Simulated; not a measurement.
# Geometry relaxation of CH$_{3}$FO$_{2}$Si

System: CH$_{3}$FO$_{2}$Si, SMILES O=C=O.[SiH3]F.
Method: RKS PBE-D4/def2-SVP.

Figures and captions count atoms from 1; the log counts them from 0 in places.

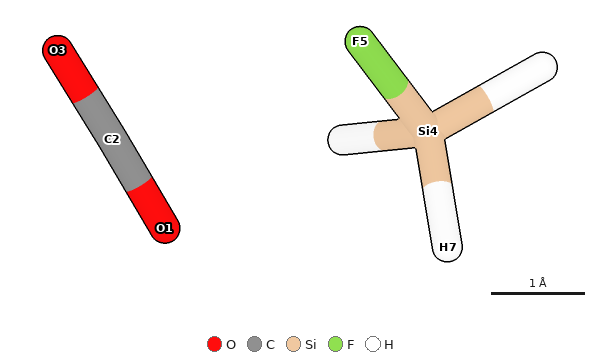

Figure 1. The input geometry (stick view, seen at a tilt; atoms are numbered from 1 in the order of the input).

**Input file**
```yaml
crystal:
  periodic: [false, false, false]
  atoms:
    - {symbol: O, position_ang: [-0.808000, -0.404100, -1.746000]}
    - {symbol: C, position_ang: [0.070400, 0.114100, -2.264600]}
    - {symbol: O, position_ang: [0.947100, 0.613500, -2.800700]}
    - {symbol: Si, position_ang: [-0.080800, -0.137700, 1.418000]}
    - {symbol: F, position_ang: [0.471300, 1.036200, 0.458400]}
    - {symbol: H, position_ang: [0.562400, -1.347600, 0.926900]}
    - {symbol: H, position_ang: [-1.524200, -0.121200, 1.257400]}
    - {symbol: H, position_ang: [0.361700, 0.246900, 2.750700]}
basis:
  gaussian: {orbitals: def2-SVP}
hamiltonian: {xc: pbe, dispersion: d4}
relax: {f_tol: 0.03, max_steps: 250}
```

Launched with:
```bash
dft run in.yaml --threads 4 --pin off --events-out ev --progress --plain --max-ram 9574MiB
```

**What the program printed**
```
Functional definition: PBE
  name "PBE"
  cite "Perdew, Burke & Ernzerhof, Phys. Rev. Lett. 77, 3865 (1996) doi:10.1103/PhysRevLett.77.3865"
  parent pbe
  parameter kappa = 0.804
  parameter beta = 0.06672455060314922
  exchange = pbe_x(kappa = kappa, mu = beta*pi^2/3)
  correlation = pbe_c(beta = beta)
962 factors; their error is unknown
mean field evaluation 1: about -15750.2023 eV, gradient 5.6e1 eV
mean field evaluation 2: about -15739.3160 eV, gradient 1.0e2 eV
mean field evaluation 4: about -15755.3976 eV, gradient 5.5e0 eV
mean field evaluation 8: about -15755.4571 eV, gradient 2.9e-1 eV
mean field evaluation 16: about -15755.4016 eV, gradient 9.5e-5 eV
mean field -15755.40161593 eV, -579.0003299906 hartree, gradient 2.2e-5 eV, S^2 0.000000; 0 other end points of the search recorded, 0 dependent functions left out
the calculation of the forces begins
reference -15755.40164477 eV, -579.0003310506 hartree; 24, 24 occupied and 65, 65 virtual orbitals, 962 factors
relax step   1: F+E_penalty+E_count = -15755.52519062 eV  Δ(F+E_penalty+E_count) = +0.000e0 eV  max|allowed force component| = 2.831e0 eV/Å  Δτ_max = 0.0000 Å  (26 SCF iters, accepted)
these checks for a lower state are left out or cut short: starts, cluster_reference, orbital_swaps, neighbouring_geometries, increment
962 factors; their error is unknown
mean field -15755.62663293 eV, -579.0085992127 hartree, gradient 1.5e-5 eV, S^2 0.000000; 0 other end points of the search recorded, 0 dependent functions left out
the calculation of the forces begins
reference -15755.62666209 eV, -579.0086002846 hartree; 24, 24 occupied and 65, 65 virtual orbitals, 962 factors
relax step   2: F+E_penalty+E_count = -15755.75198495 eV  Δ(F+E_penalty+E_count) = -2.268e-1 eV  max|allowed force component| = 4.023e-1 eV/Å  Δτ_max = 0.0818 Å  (29 SCF iters, accepted)
these checks for a lower state are left out or cut short: starts, cluster_reference, orbital_swaps, neighbouring_geometries, increment
962 factors; their error is unknown
mean field evaluation 32: about -15755.6391 eV, gradient 1.4e-5 eV
mean field -15755.63907171 eV, -579.0090563296 hartree, gradient 1.4e-5 eV, S^2 0.000000; 0 other end points of the search recorded, 0 dependent functions left out
the calculation of the forces begins
reference -15755.63910131 eV, -579.0090574173 hartree; 24, 24 occupied and 65, 65 virtual orbitals, 962 factors
relax step   3: F+E_penalty+E_count = -15755.76179445 eV  Δ(F+E_penalty+E_count) = -9.809e-3 eV  max|allowed force component| = 1.896e-1 eV/Å  Δτ_max = 0.0715 Å  (27 SCF iters, accepted)
these checks for a lower state are left out or cut short: starts, cluster_reference, orbital_swaps, neighbouring_geometries, increment
962 factors; their error is unknown
mean field -15755.64074734 eV, -579.0091179077 hartree, gradient 1.5e-5 eV, S^2 0.000000; 0 other end points of the search recorded, 0 dependent functions left out
the calculation of the forces begins
reference -15755.64077690 eV, -579.0091189943 hartree; 24, 24 occupied and 65, 65 virtual orbitals, 962 factors
relax step   4: F+E_penalty+E_count = -15755.76467613 eV  Δ(F+E_penalty+E_count) = -2.882e-3 eV  max|allowed force component| = 1.895e-1 eV/Å  Δτ_max = 0.0603 Å  (27 SCF iters, accepted)
these checks for a lower state are left out or cut short: starts, cluster_reference, orbital_swaps, neighbouring_geometries, increment
962 factors; their error is unknown
mean field -15755.64292087 eV, -579.0091977836 hartree, gradient 2.1e-5 eV, S^2 0.000000; 0 other end points of the search recorded, 0 dependent functions left out
the calculation of the forces begins
reference -15755.64295033 eV, -579.0091988664 hartree; 24, 24 occupied and 65, 65 virtual orbitals, 962 factors
relax step   5: F+E_penalty+E_count = -15755.76673258 eV  Δ(F+E_penalty+E_count) = -2.056e-3 eV  max|allowed force component| = 2.430e-1 eV/Å  Δτ_max = 0.0699 Å  (27 SCF iters, accepted)
these checks for a lower state are left out or cut short: starts, cluster_reference, orbital_swaps, neighbouring_geometries, increment
962 factors; their error is unknown
mean field -15755.64514797 eV, -579.0092796281 hartree, gradient 2.1e-5 eV, S^2 0.000000; 0 other end points of the search recorded, 0 dependent functions left out
the calculation of the forces begins
reference -15755.64517728 eV, -579.0092807050 hartree; 24, 24 occupied and 65, 65 virtual orbitals, 962 factors
relax step   6: F+E_penalty+E_count = -15755.76887879 eV  Δ(F+E_penalty+E_count) = -2.146e-3 eV  max|allowed force component| = 1.877e-1 eV/Å  Δτ_max = 0.0905 Å  (29 SCF iters, accepted)
these checks for a lower state are left out or cut short: starts, cluster_reference, orbital_swaps, neighbouring_geometries, increment
962 factors; their error is unknown
mean field -15755.64618629 eV, -579.0093177856 hartree, gradient 1.9e-5 eV, S^2 0.000000; 0 other end points of the search recorded, 0 dependent functions left out
the calculation of the forces begins
reference -15755.64621567 eV, -579.0093188654 hartree; 24, 24 occupied and 65, 65 virtual orbitals, 962 factors
relax step   7: F+E_penalty+E_count = -15755.76978514 eV  Δ(F+E_penalty+E_count) = -9.063e-4 eV  max|allowed force component| = 1.584e-1 eV/Å  Δτ_max = 0.0485 Å  (27 SCF iters, accepted)
these checks for a lower state are left out or cut short: starts, cluster_reference, orbital_swaps, neighbouring_geometries, increment
962 factors; their error is unknown
mean field evaluation 64: about -15755.6402 eV, gradient 8.8e-2 eV
mean field -15755.64022601 eV, -579.0090987495 hartree, gradient 8.9e-6 eV, S^2 0.000000; 0 other end points of the search recorded, 0 dependent functions left out
the calculation of the forces begins
reference -15755.64025545 eV, -579.0090998314 hartree; 24, 24 occupied and 65, 65 virtual orbitals, 962 factors
relax step   8: F+E_penalty+E_count = -15755.76353542 eV  Δ(F+E_penalty+E_count) = +6.250e-3 eV  max|allowed force component| = 6.803e-1 eV/Å  Δτ_max = 0.1425 Å  (34 SCF iters, rejected (line search))
these checks for a lower state are left out or cut short: starts, cluster_reference, orbital_swaps, neighbouring_geometries, increment
962 factors; their error is unknown
mean field -15755.64756413 eV, -579.0093684204 hartree, gradient 1.2e-5 eV, S^2 0.000000; 0 other end points of the search recorded, 0 dependent functions left out
the calculation of the forces begins
reference -15755.64759360 eV, -579.0093695032 hartree; 24, 24 occupied and 65, 65 virtual orbitals, 962 factors
relax step   9: F+E_penalty+E_count = -15755.77074422 eV  Δ(F+E_penalty+E_count) = -9.591e-4 eV  max|allowed force component| = 6.457e-2 eV/Å  Δτ_max = 0.0364 Å  (28 SCF iters, accepted)
these checks for a lower state are left out or cut short: starts, cluster_reference, orbital_swaps, neighbouring_geometries, increment
962 factors; their error is unknown
mean field -15755.64779989 eV, -579.0093770844 hartree, gradient 9.5e-6 eV, S^2 0.000000; 0 other end points of the search recorded, 0 dependent functions left out
the calculation of the forces begins
reference -15755.64782936 eV, -579.0093781674 hartree; 24, 24 occupied and 65, 65 virtual orbitals, 962 factors
relax step  10: F+E_penalty+E_count = -15755.77108218 eV  Δ(F+E_penalty+E_count) = -3.380e-4 eV  max|allowed force component| = 6.738e-3 eV/Å  Δτ_max = 0.0214 Å  (29 SCF iters, accepted)
962 factors; their error is unknown
mean field evaluation 96: about -15755.6478 eV, gradient 1.8e-2 eV
```

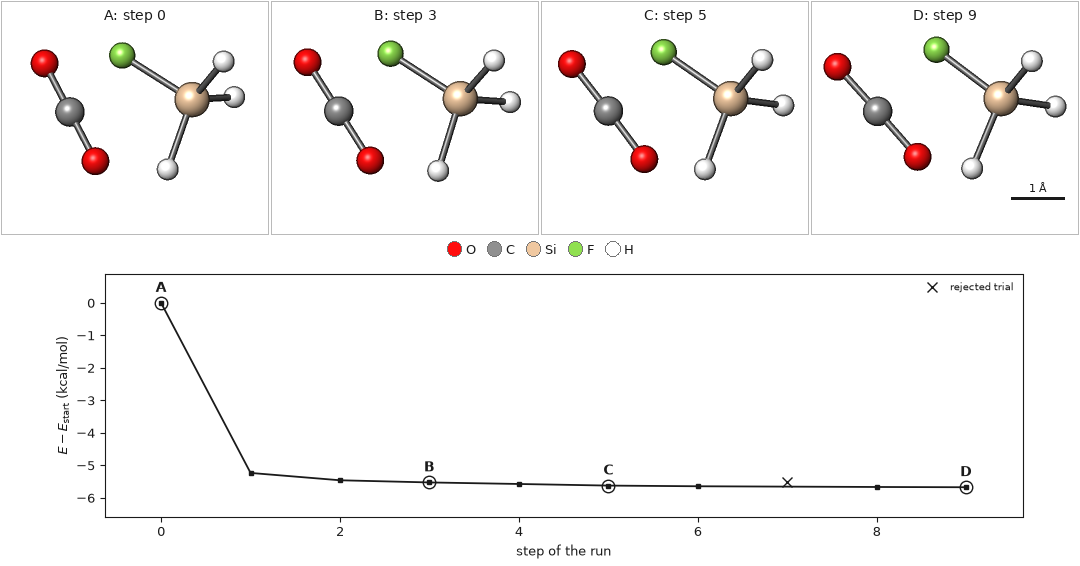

Figure 2. Frames of the relaxation (ball-and-stick view, seen at a tilt) above the curves, on which the letters mark them (the first geometry is step 0 here and step 1 in the log).

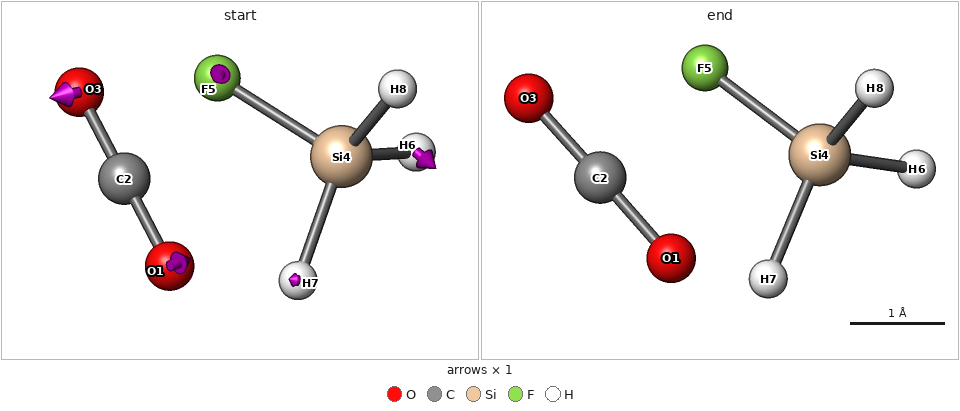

Figure 3. Before (left) and after (right) the relaxation, at one scale (ball-and-stick view, seen at a tilt). The pink arrows give the displacements, at true length. The largest move after the best rigid fit is that of O3, 0.39 Å. By element the largest moves are O 0.39 Å, H 0.31 Å, F 0.27 Å, C 0.05 Å, Si 0.03 Å. Distances before and after: Si4–H7 1.452 → 1.499 Å, Si4–H6 1.456 → 1.499 Å, Si4–F5 1.614 → 1.647 Å, O1–C2 1.144 → 1.176 Å. Among the angles that change: F5–Si4–H6 104.6° → 108.8°, H7–Si4–H8 113.6° → 110.2°, F5–Si4–H8 104.4° → 107.4°. The energy falls by 5.67 kcal/mol in 9 geometry steps. Largest force component: 2.8 eV/Å at the start, 0.0067 eV/Å at the end. The line search rejected the trial step at point 7 (counted from 0) and went back. (Atoms are counted from 1 in the order of the input.)

```
mean field -15755.64779989 eV, -579.0093770844 hartree, gradient 9.3e-6 eV, S^2 0.000000; 1 other end points of the search recorded, 0 dependent functions left out
the calculation of the forces begins
reference -15755.64782936 eV, -579.0093781674 hartree; 24, 24 occupied and 65, 65 virtual orbitals, 962 factors
Total energy: -15755.77111165 eV, -579.0139087077 hartree
Atom 0 at    -0.609334    -0.650416    -1.768463 Å, force    -0.001741    -0.003956     0.001940 eV/Å
Atom 1 at     0.071386     0.151116    -2.295302 Å, force     0.004673     0.005319     0.001033 eV/Å
Atom 2 at     0.742928     0.940132    -2.843732 Å, force    -0.004025    -0.001402     0.001268 eV/Å
Atom 3 at    -0.065688    -0.120792     1.404410 Å, force     0.004538     0.004445     0.006738 eV/Å
Atom 4 at     0.670021     0.897057     0.338363 Å, force     0.001590     0.000385    -0.003309 eV/Å
Atom 5 at     0.401883    -1.519547     1.136557 Å, force    -0.000560    -0.003741    -0.001275 eV/Å
Atom 6 at    -1.551018    -0.001899     1.242434 Å, force    -0.002680     0.000324    -0.003836 eV/Å
Atom 7 at     0.339721     0.304449     2.785834 Å, force    -0.001795    -0.001374    -0.002559 eV/Å
Dipole moment:    -0.121110    -0.166380     0.181007 e Å
```

**Trajectory as extended XYZ (Å, eV, eV/Å), 10 frames, from step=1 to step=10**
```
8
Properties=species:S:1:pos:R:3:forces:R:3 step=1 energy=-15755.52519
O    -0.8080   -0.4041   -1.7460   -2.8312  -1.6676   1.6731
C     0.0704    0.1141   -2.2646    0.1152   0.0802  -0.0032
O     0.9471    0.6135   -2.8007    2.7187   1.5931  -1.6552
Si   -0.0808   -0.1377    1.4180    0.1019   0.1926  -0.1996
F     0.4713    1.0362    0.4584    0.4774   0.9850  -0.8283
H     0.5624   -1.3476    0.9269    0.2271  -0.9127  -0.0477
H    -1.5242   -0.1212    1.2574   -0.9325  -0.2354   0.1344
H     0.3617    0.2469    2.7507    0.1235  -0.0353   0.9264
8
Properties=species:S:1:pos:R:3:forces:R:3 step=2 energy=-15755.75199
O    -0.8209   -0.4433   -1.7238   -0.1234  -0.0821   0.0644
C     0.0706    0.1160   -2.2451    0.0891   0.0320  -0.0527
O     0.9596    0.6565   -2.7840    0.0393   0.0556  -0.0347
Si   -0.0648   -0.1003    1.3754   -0.0913  -0.2607   0.1454
F     0.5045    1.0673    0.3905    0.2018   0.4023  -0.3270
H     0.5422   -1.3934    0.9487    0.0447  -0.1707  -0.0148
H    -1.5479   -0.1349    1.2738   -0.2108  -0.0181   0.0185
H     0.3567    0.2322    2.7647    0.0507   0.0417   0.2009
8
Properties=species:S:1:pos:R:3:forces:R:3 step=3 energy=-15755.76179
O    -0.7942   -0.4756   -1.7782    0.1401   0.0986  -0.0690
C     0.0765    0.1240   -2.2975    0.0093  -0.0250   0.0094
O     0.9441    0.7050   -2.8341   -0.1405  -0.0619   0.0789
Si   -0.0668   -0.1003    1.4028   -0.0499  -0.1896   0.1107
F     0.5216    1.0494    0.3909    0.0515   0.1228  -0.1163
H     0.5185   -1.4229    0.9995   -0.0191   0.0132   0.0095
H    -1.5629   -0.1230    1.3172    0.0013   0.0191  -0.0116
H     0.3630    0.2434    2.7996    0.0073   0.0227  -0.0115
8
Properties=species:S:1:pos:R:3:forces:R:3 step=4 energy=-15755.76468
O    -0.7506   -0.5038   -1.7477    0.1655   0.1234  -0.1293
C     0.0842    0.1336   -2.2821    0.0178  -0.0166   0.0117
O     0.9158    0.7532   -2.8338   -0.1895  -0.1118   0.1098
Si   -0.0710   -0.1080    1.3952   -0.0225  -0.0678   0.0200
F     0.5322    1.0165    0.3538    0.0076   0.0080   0.0232
H     0.4889   -1.4503    1.0162   -0.0211   0.0463   0.0238
H    -1.5700   -0.1049    1.3147    0.0437   0.0155  -0.0059
H     0.3705    0.2639    2.7837   -0.0014   0.0029  -0.0533
8
Properties=species:S:1:pos:R:3:forces:R:3 step=5 energy=-15755.76673
O    -0.7172   -0.5594   -1.7608    0.1996   0.1789  -0.1418
C     0.0812    0.1338   -2.2828    0.0439   0.0026  -0.0010
O     0.8765    0.8099   -2.8231   -0.2430  -0.1783   0.1425
Si   -0.0721   -0.1106    1.3954    0.0333   0.0200  -0.0174
F     0.5659    0.9932    0.3485   -0.0337  -0.0537   0.0415
H     0.4643   -1.4675    1.0413   -0.0228   0.0268   0.0064
H    -1.5691   -0.0712    1.3025    0.0312   0.0043  -0.0101
H     0.3704    0.2719    2.7791   -0.0084  -0.0006  -0.0201
8
Properties=species:S:1:pos:R:3:forces:R:3 step=6 energy=-15755.76888
O    -0.6715   -0.6083   -1.7845   -0.1014  -0.1379   0.1146
C     0.0823    0.1419   -2.2826   -0.0874  -0.0275  -0.0190
O     0.8205    0.8799   -2.8106    0.1877   0.1663  -0.1008
Si   -0.0681   -0.1139    1.4005   -0.0472  -0.0534   0.0017
F     0.6013    0.9382    0.3261    0.0267   0.0317  -0.0125
H     0.4277   -1.4944    1.0895    0.0087   0.0002   0.0079
H    -1.5614   -0.0414    1.2863    0.0068   0.0122   0.0036
H     0.3690    0.2981    2.7753    0.0061   0.0084   0.0046
8
Properties=species:S:1:pos:R:3:forces:R:3 step=7 energy=-15755.76979
O    -0.6348   -0.6329   -1.7645    0.0000   0.0449  -0.0478
C     0.0740    0.1448   -2.2911    0.1575   0.0730  -0.0156
O     0.7858    0.9061   -2.8318   -0.1584  -0.1163   0.0644
Si   -0.0719   -0.1191    1.3988    0.0795   0.0678   0.0350
F     0.6339    0.9277    0.3387   -0.0250  -0.0263   0.0043
H     0.4176   -1.5039    1.1021   -0.0147  -0.0174  -0.0064
H    -1.5604   -0.0166    1.2691   -0.0209  -0.0085  -0.0169
H     0.3557    0.2940    2.7788   -0.0180  -0.0171  -0.0169
8
Properties=species:S:1:pos:R:3:forces:R:3 step=8 energy=-15755.76354 accepted=F
O    -0.5541   -0.7062   -1.7795    0.3967   0.5313  -0.3028
C     0.0734    0.1562   -2.2922    0.0711   0.1463  -0.1415
O     0.6864    1.0083   -2.8345   -0.4727  -0.6803   0.4427
Si   -0.0676   -0.1241    1.4033    0.0423   0.0116  -0.0232
F     0.7034    0.8527    0.3198   -0.0379  -0.0419   0.0507
H     0.3668   -1.5429    1.1728   -0.0262   0.0433  -0.0074
H    -1.5497    0.0370    1.2326    0.0270  -0.0140  -0.0159
H     0.3412    0.3192    2.7779   -0.0004   0.0037  -0.0026
8
Properties=species:S:1:pos:R:3:forces:R:3 step=9 energy=-15755.77074
O    -0.6198   -0.6405   -1.7705    0.0284   0.0240  -0.0110
C     0.0753    0.1499   -2.2964   -0.0646  -0.0630   0.0298
O     0.7592    0.9264   -2.8462    0.0332   0.0372  -0.0152
Si   -0.0656   -0.1189    1.4078   -0.0302  -0.0179  -0.0352
F     0.6524    0.9061    0.3366    0.0162   0.0110   0.0144
H     0.4065   -1.5136    1.1255    0.0042  -0.0001   0.0110
H    -1.5531   -0.0095    1.2543    0.0037   0.0014   0.0076
H     0.3451    0.3001    2.7889    0.0091   0.0076  -0.0013
8
Properties=species:S:1:pos:R:3:forces:R:3 step=10 energy=-15755.77108
O    -0.6093   -0.6504   -1.7685   -0.0017  -0.0040   0.0019
C     0.0714    0.1511   -2.2953    0.0047   0.0053   0.0010
O     0.7429    0.9401   -2.8437   -0.0040  -0.0014   0.0013
Si   -0.0657   -0.1208    1.4044    0.0045   0.0044   0.0067
F     0.6700    0.8971    0.3384    0.0016   0.0004  -0.0033
H     0.4019   -1.5195    1.1366   -0.0006  -0.0037  -0.0013
H    -1.5510   -0.0019    1.2424   -0.0027   0.0003  -0.0038
H     0.3397    0.3044    2.7858   -0.0018  -0.0014  -0.0026
```

**Results in brief**

| quantity | value |
| --- | --- |
| outcome | converged |
| total energy | −15755.7711 eV |
| mean-field energy | −15755.6478 eV |
| dispersion energy | −0.1233 eV |
| SCF solution under orbital rotations | stable |
| largest force (length of the vector) at the end | 0.009 eV/Å |
| dipole moment | 1.32 D |
| hardware | 4 threads of AMD EPYC, 15 GiB of memory available, shared host |
| wall time | 3.3 s (CPU time 11 s) |
| peak memory | 0.17 GiB |
